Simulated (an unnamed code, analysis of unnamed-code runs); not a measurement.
# Migration in Li9S3N (Pm-3m): H transfer from N to S, charge +1, part 2 of 4

Wanted: path and barrier of a jump of H in Li9S3N (Pm-3m) at charge +1. The case: H transfer from N to S, in a cell of 104 host atoms with 1 H put in.

unnamed code; plane-wave PAW DFT, PBEsol; nudged elastic band between two relaxed defect structures at fixed charge in a uniform background.

So far: The structure; Relaxation of the start point, charge +1.

### 3. Relaxation of the end point, charge +1

Level of this step: plane-wave PAW DFT, PBEsol; relaxation of all atoms of a defect supercell at fixed charge in a uniform background (unnamed code).

The end point is relaxed in the same cell and settings, so that the two energies compare. Atoms more than 3.2 Å from the middle of the hop start where the first relaxation left them, the nearer ones on or close to their ideal places, with small random displacements.

qp1.end/input.yaml

```yaml
crystal:
  lattice:
    - [10.90945599, 0.0, 0.0]
    - [0.0, 10.90945599, 0.0]
    - [0.0, 0.0, 10.90945599]
  atoms:
    - { symbol: Li, position: [0.39143671, 0.10801976, 0.39114472] }
    - { symbol: Li, position: [0.10798213, 0.10810286, 0.10889178] }
    - { symbol: Li, position: [0.39151863, 0.39151863, 0.39151863] }
    - { symbol: Li, position: [0.10814314, 0.39130915, 0.10850544] }
    - { symbol: Li, position: [0.39113691, 0.10828565, 0.10847745] }
    - { symbol: Li, position: [0.39144433, 0.39151779, 0.10812898] }
    - { symbol: Li, position: [0.24737296, 0.24751466, 0.24761096] }
    - { symbol: Li, position: [0.10787586, 0.39153435, 0.39117755] }
    - { symbol: Li, position: [0.10766994, 0.10785093, 0.39053077] }
    - { symbol: S, position: [0.24981139, 0.24995261, -0.00038076] }
    - { symbol: S, position: [-0.0001748, 0.2501814, 0.24965877] }
    - { symbol: S, position: [0.25003509, -2.131e-05, 0.24965656] }
    - { symbol: "N", position: [-0.00014625, 5.45e-06, 0.00093622] }
    - { symbol: Li, position: [0.39154501, 0.10829167, 0.89213105] }
    - { symbol: Li, position: [0.10775285, 0.10786247, 0.60789399] }
    - { symbol: Li, position: [0.39119971, 0.39141566, 0.8914032] }
    - { symbol: Li, position: [0.10746952, 0.39099092, 0.6083675] }
    - { symbol: Li, position: [0.39080467, 0.10760055, 0.60833568] }
    - { symbol: Li, position: [0.39151863, 0.39151863, 0.60848137] }
    - { symbol: Li, position: [0.24348902, 0.24362677, 0.75650742] }
    - { symbol: Li, position: [0.10815747, 0.39164901, 0.8921588] }
    - { symbol: Li, position: [0.10733163, 0.10752214, 0.89317005] }
    - { symbol: S, position: [0.24843464, 0.24857571, 0.49864678] }
    - { symbol: S, position: [-0.00014146, 0.24949785, 0.75057289] }
    - { symbol: S, position: [0.24935328, -5.55e-06, 0.75057571] }
    - { symbol: "N", position: [-0.00015683, -9.16e-06, 0.49951065] }
    - { symbol: Li, position: [0.39151863, 0.60848137, 0.39151863] }
    - { symbol: Li, position: [0.10825394, 0.60852738, 0.10855493] }
    - { symbol: Li, position: [0.39132679, 0.89209373, 0.39107149] }
    - { symbol: Li, position: [0.1078822, 0.89172297, 0.10883356] }
    - { symbol: Li, position: [0.39120008, 0.60844429, 0.10790201] }
    - { symbol: Li, position: [0.391412, 0.89166861, 0.10873028] }
    - { symbol: Li, position: [0.24740536, 0.75239891, 0.24763536] }
    - { symbol: Li, position: [0.10792431, 0.89214646, 0.39075476] }
    - { symbol: Li, position: [0.10764843, 0.60844823, 0.39094875] }
    - { symbol: S, position: [0.24983621, 0.75001056, -0.00041856] }
    - { symbol: S, position: [-0.0001589, 0.74980393, 0.24966649] }
    - { symbol: S, position: [0.25137909, 0.50001237, 0.25147566] }
    - { symbol: "N", position: [-0.00014346, 0.49999553, 0.00010727] }
    - { symbol: Li, position: [0.39133399, 0.60869484, 0.89146818] }
    - { symbol: Li, position: [0.10759076, 0.60882261, 0.60848108] }
    - { symbol: Li, position: [0.39145298, 0.89187937, 0.89207127] }
    - { symbol: Li, position: [0.10765462, 0.89195422, 0.6078247] }
    - { symbol: Li, position: [0.39151863, 0.60848137, 0.60848137] }
    - { symbol: Li, position: [0.39110325, 0.89233848, 0.60858975] }
    - { symbol: Li, position: [0.24354519, 0.75643318, 0.75655342] }
    - { symbol: Li, position: [0.10761639, 0.89248935, 0.89344691] }
    - { symbol: Li, position: [0.10792749, 0.60831549, 0.89188082] }
    - { symbol: S, position: [0.24847391, 0.7513808, 0.49871203] }
    - { symbol: S, position: [-0.00013026, 0.75051109, 0.75059444] }
    - { symbol: S, position: [0.25, 0.5, 0.75] }
    - { symbol: "N", position: [-0.00015106, 0.50000015, 0.49999726] }
    - { symbol: Li, position: [0.89199946, 0.10807072, 0.39074884] }
    - { symbol: Li, position: [0.60844191, 0.10834879, 0.10853608] }
    - { symbol: Li, position: [0.89191535, 0.39152597, 0.39106095] }
    - { symbol: Li, position: [0.60827071, 0.39137251, 0.10793971] }
    - { symbol: Li, position: [0.89156059, 0.108047, 0.10880073] }
    - { symbol: Li, position: [0.89156927, 0.39149563, 0.10871362] }
    - { symbol: Li, position: [0.75225195, 0.2475484, 0.24761446] }
    - { symbol: Li, position: [0.61327466, 0.3868089, 0.38979617] }
    - { symbol: Li, position: [0.60824574, 0.10782779, 0.39094366] }
    - { symbol: S, position: [0.74986244, 0.24998777, -0.00042311] }
    - { symbol: S, position: [0.49987465, 0.25152216, 0.25147793] }
    - { symbol: S, position: [0.74965776, -6.65e-06, 0.24967033] }
    - { symbol: "N", position: [0.49985256, 2.99e-06, 0.00010795] }
    - { symbol: Li, position: [0.89234444, 0.10776267, 0.89341958] }
    - { symbol: Li, position: [0.60872889, 0.10769597, 0.60847535] }
    - { symbol: Li, position: [0.89169886, 0.3916407, 0.89205077] }
    - { symbol: Li, position: [0.60848137, 0.39151863, 0.60848137] }
    - { symbol: Li, position: [0.89180657, 0.10781191, 0.60781118] }
    - { symbol: Li, position: [0.89223284, 0.3911991, 0.60859049] }
    - { symbol: Li, position: [0.75626321, 0.24371377, 0.75651185] }
    - { symbol: Li, position: [0.60857271, 0.39145952, 0.89150019] }
    - { symbol: Li, position: [0.60812433, 0.1081111, 0.89186793] }
    - { symbol: S, position: [0.75123254, 0.24861996, 0.49873486] }
    - { symbol: S, position: [0.49977481, 0.25090931, 0.74821577] }
    - { symbol: S, position: [0.75036579, 1.231e-05, 0.75059161] }
    - { symbol: "N", position: [0.49985585, -1.118e-05, 0.49999736] }
    - { symbol: Li, position: [0.89203346, 0.60863006, 0.39117334] }
    - { symbol: Li, position: [0.60840745, 0.60847951, 0.10800672] }
    - { symbol: Li, position: [0.8919008, 0.8920781, 0.39069506] }
    - { symbol: Li, position: [0.60833645, 0.89147665, 0.1084971] }
    - { symbol: Li, position: [0.89133551, 0.60851797, 0.10846555] }
    - { symbol: Li, position: [0.89181318, 0.8919384, 0.10905422] }
    - { symbol: Li, position: [0.75226093, 0.75239672, 0.24767263] }
    - { symbol: Li, position: [0.60853181, 0.89218287, 0.39120213] }
    - { symbol: Li, position: [0.6129962, 0.61320812, 0.38967738] }
    - { symbol: S, position: [0.74988962, 0.75003049, -0.00045461] }
    - { symbol: S, position: [0.49989984, 0.74845632, 0.2514707] }
    - { symbol: S, position: [0.74831301, 0.50004084, 0.25147036] }
    - { symbol: "N", position: [0.49984359, 0.49999234, -0.00050014] }
    - { symbol: Li, position: [0.89180467, 0.60850587, 0.89212075] }
    - { symbol: Li, position: [0.60848137, 0.60848137, 0.60848137] }
    - { symbol: Li, position: [0.89228439, 0.89247357, 0.89335412] }
    - { symbol: Li, position: [0.60862927, 0.89216256, 0.60840871] }
    - { symbol: Li, position: [0.89202714, 0.60882003, 0.60837622] }
    - { symbol: Li, position: [0.89207528, 0.89219665, 0.60805854] }
    - { symbol: Li, position: [0.75637068, 0.75651361, 0.75666844] }
    - { symbol: Li, position: [0.60839925, 0.89194686, 0.89215262] }
    - { symbol: Li, position: [0.60833681, 0.60855766, 0.89128271] }
    - { symbol: S, position: [0.75123672, 0.75138204, 0.49876889] }
    - { symbol: S, position: [0.49981344, 0.74904785, 0.74823337] }
    - { symbol: S, position: [0.7489039, 0.49996594, 0.74822768] }
    - { symbol: "N", position: [0.5, 0.5, 0.5] }
    - { symbol: H, position: [0.338133, 0.5, 0.661867] }
total_charge: 1
basis:
  ecutwfc: 420
  xc_grid: 2
hamiltonian:
  xc: pbesol
kpoints:
  mp_grid: { grid: [1, 1, 1], shift: [0.25, 0.25, 0.25] }
scf:
  occupations: { method: fixed }
  max_iter: 120
output:
  forces: true
relax:
  f_tol: 0.02
  max_steps: 70
  random_displacement: { amplitude: 0.01, seed: 7335 }
```

On the command line:

```sh
> dft run input.yaml --threads 32 --pin off --max-ram 84787MiB --backend cuda --events-out ev --progress --plain --runs-dir out --max-vram 78GiB
```

The program printed:

```text
[...]
Crystal: 105 atoms, lattice volume = 1298.402 Å³
Basis set: ecut = 420 eV, 25413 PW (Γ), exchange–correlation on 150×150×150 points (8 copies of the dense FFT grid, shifted against one another)
Bands: 305, of which v1, the nominal top of the filled ones, is band 200 counted from 1 (199 counted from 0)
[...]
automatic band count: iteration 1 solves 259 bands in place of 305: the levels show a gap, and the empty bands left out lie too high to hold charge; the band table lists the bands solved (type scf.n_e [...]
[...]
SCF 7 converged in 5 iterations: F = -39010.826534 eV  dr2 = 8.94e-8
[...]
relax step   8: F+E_penalty+E_count = -39010.82666892 eV  Δ(F+E_penalty+E_count) = -1.354e-4 eV  max|allowed force component| = 1.175e-2 eV/Å  Δτ_max = 0.0062 Å  (5 SCF iters, accepted)
[...]
relax step  11: F+E_penalty+E_count = -39010.83366403 eV  Δ(F+E_penalty+E_count) = -4.868e-3 eV  max|allowed force component| = 2.761e-1 eV/Å  Δτ_max = 0.1912 Å  (7 SCF iters, dr2 threshold 2.17e-6 eV [...]
[...]
relax step  17: F+E_penalty+E_count = -39010.94226631 eV  Δ(F+E_penalty+E_count) = -3.321e-7 eV  max|allowed force component| = 2.074e-2 eV/Å  Δτ_max = 0.0000 Å  (4 SCF iters, accepted)
[...]
SCF converged after 5 iterations
[...]
```

Run time: 10 s. Hardware: 1 × NVIDIA GB200 with 32 threads of Arm Neoverse V2, shared host; peak memory 1.4 GiB; 55 s of CPU time.

Step by step:

| step | energy less that of the first step (eV) | largest force component (eV/Å) |
| --- | --- | --- |
| 1 | 0.0000 | 2.1951 |
| 3 | -1.0724 | 0.6667 |
| 5 | -1.1531 | 0.0182 |
| 7 | -1.1536 | 0.0182 |
| 9 | -1.1538 | 0.0077 |
| 11 | -1.1607 | 0.2761 |
| 13 | -1.1971 | 0.2847 |
| 15 | -1.2614 | 0.3145 |
| 17 | -1.2693 | 0.0207 |
| 18 | -1.2696 | 0.0045 |

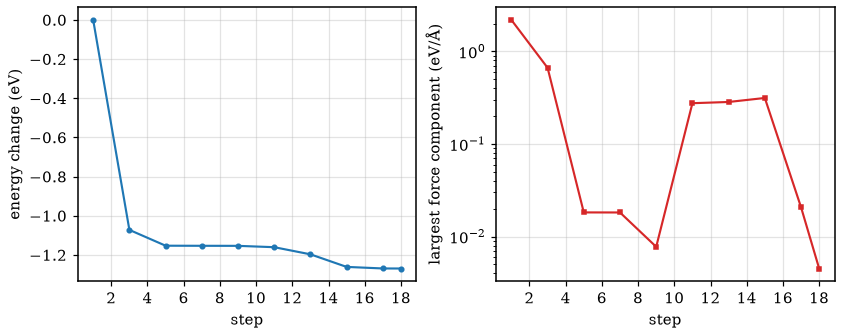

Energy and largest force along the relaxation.

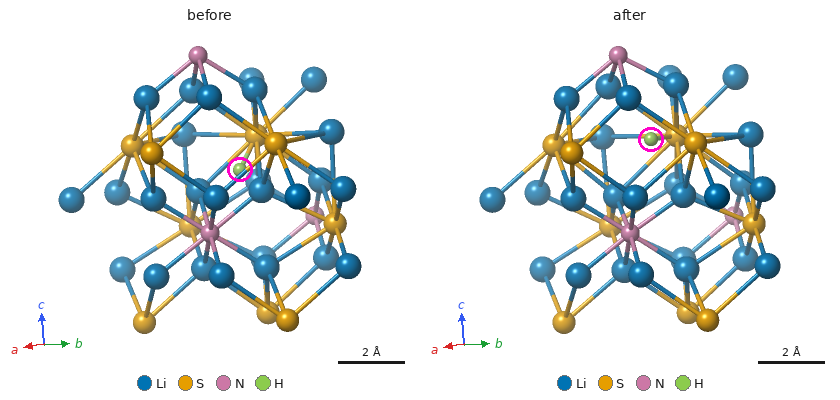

Before and after: the atoms that start within 5 Å of the centre. H105, which moves most, is ringed if it is among them.

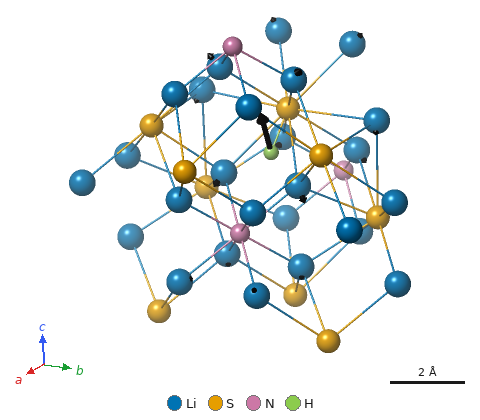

Displacements in the relaxation from the typed sites near the centre, exaggerated; the longest in the cell stands for 1.06 Å.

The atoms that moved most (Å, from the sites as typed, ahead of the random displacement):

| atom | dx | dy | dz | length |
| --- | --- | --- | --- | --- |
| H105 | 0.393 | 0.034 | 0.979 | 1.055 |
| Li44 | 0.044 | 0.102 | -0.157 | 0.192 |
| Li40 | 0.055 | 0.111 | 0.147 | 0.192 |
| Li19 | 0.041 | -0.094 | -0.146 | 0.178 |
| Li16 | 0.046 | -0.098 | 0.136 | 0.175 |
| Li17 | -0.026 | -0.067 | -0.109 | 0.131 |
| Li41 | -0.025 | 0.063 | -0.104 | 0.124 |
| Li98 | -0.062 | -0.065 | -0.081 | 0.121 |

Neighbours of H105 at the end:

| atom | distance (Å) |
| --- | --- |
| S51 | 1.388 |
| Li40 | 2.110 |
| Li16 | 2.133 |
| Li44 | 2.139 |
| Li19 | 2.165 |
| S102 | 2.971 |
| N91 | 3.034 |
| S76 | 3.034 |
| N104 | 3.081 |

Numbers from this step:

```
free energy                                                                                       : -39010.9425 eV
r.m.s. move of the farther half of the atoms                                                      : 0.01874 Å
largest move from the ideal geometry of this structure, a common shift of the far atoms taken out : 1.063 Å
```

The relaxation gained 1.270 eV and ended with a largest force component of 0.0045 eV/Å. The end lies 2.079 eV above the start.

[end of part 2 of 4]

[Logs are printed without paths, hosts, clocks, repeated set-up lines and the standing remarks that a program may print on its own settings, such as how far it seeks lower states.]

[Hosts, paths, dates, database ids (printed as entryN), source tags and the programs' standing remarks are cut or masked in the printed files.]
